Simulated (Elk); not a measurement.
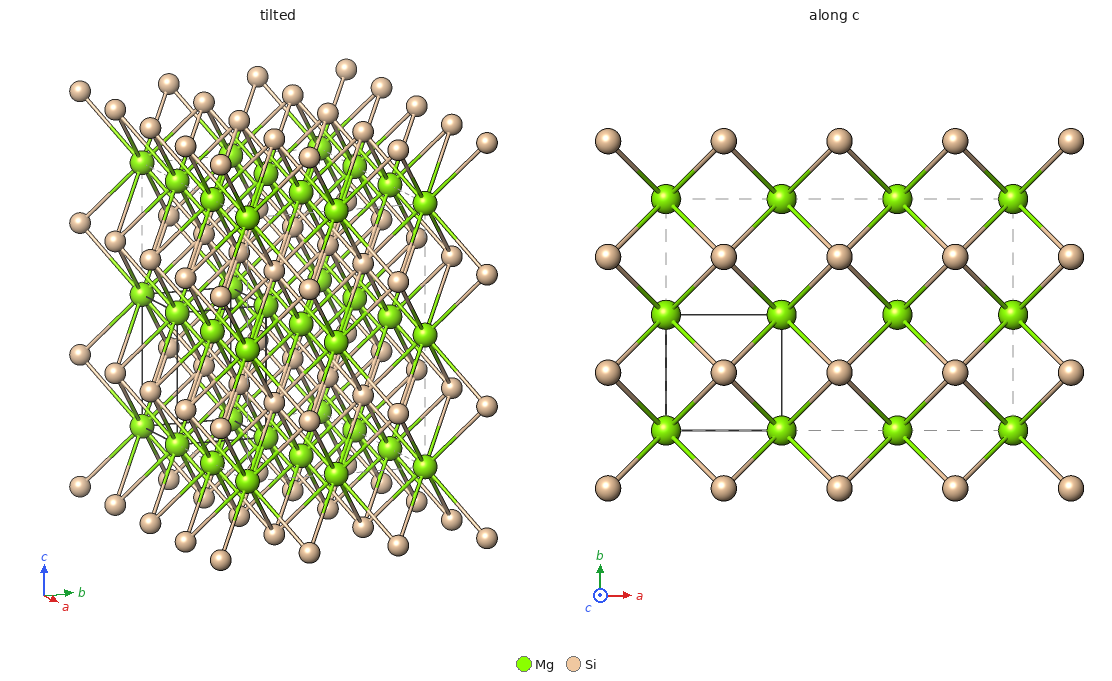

Ball-and-stick representation of a periodic structure, projected slightly off an axis and along the c axis. The structure is repeated 3×2×2 times; solid lines mark one conventional unit cell. A few atoms beyond the faces are included.

- The structure is one of MgSi.
- Symmetry: P4/mmm (No. 123), primitive tetragonal lattice.
- It adopts the structure known as CuAu (L1₀) type.
- One cell contains 1 Mg, 1 Si, 2 atoms in all.
- About every Mg there are eight Si. Si bonds to eight Mg.
- The bonds build a three-dimensional framework.

Provenance: a structure listed in the Materials Project. The cell was then strained or its atoms displaced on purpose. An electronic-structure calculation with Elk was run on it.

Cost: the Elk run behind this (2 atoms in its input) took 54 s on one thread (processor not recorded).
